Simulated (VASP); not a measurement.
# Relaxation around a Br interstitial in Na₃BrO

A Br interstitial in Na₃BrO, a crystal with space group Pm3̄m: neutral, in a supercell of 61 atoms. The atoms were relaxed with PBEsol in VASP.

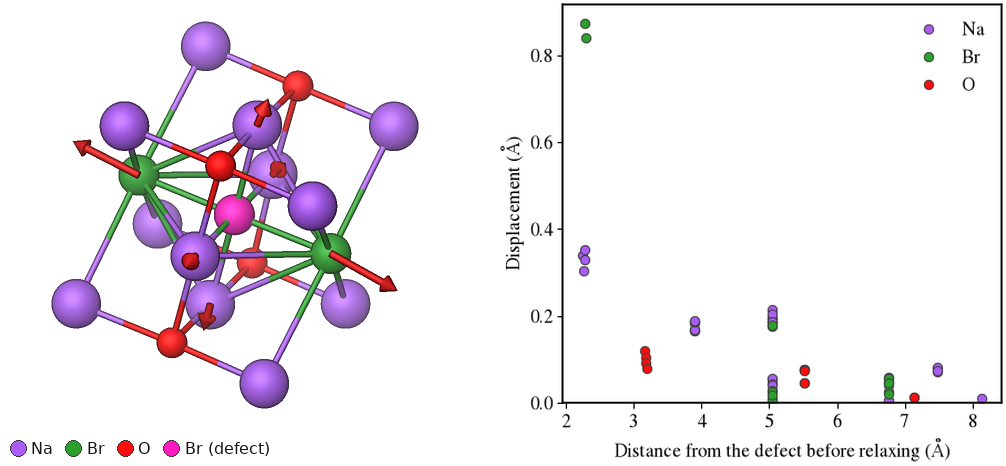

Left: the surroundings of the defect before relaxing, with arrows 2 times as long as the displacements. Right: how far each other atom moves.

The nearest neighbours of the Br atom are four Na and two Br. Their distance from it grows from 2.27 to 2.78 Å on average. The largest displacement of another atom is 0.87 Å; beyond 4.5 Å, half the shortest distance between a defect and its periodic image, no atom moves by more than 0.22 Å.

The run (VASP, relaxation of atoms, PBEsol, spin-polarised, Na36Br13O12, 61 atoms, k-mesh 1×1×1, cutoff 400 eV) took 26 min on 4 MPI ranks of AMD EPYC 7R43 (Zen 3), shared host.
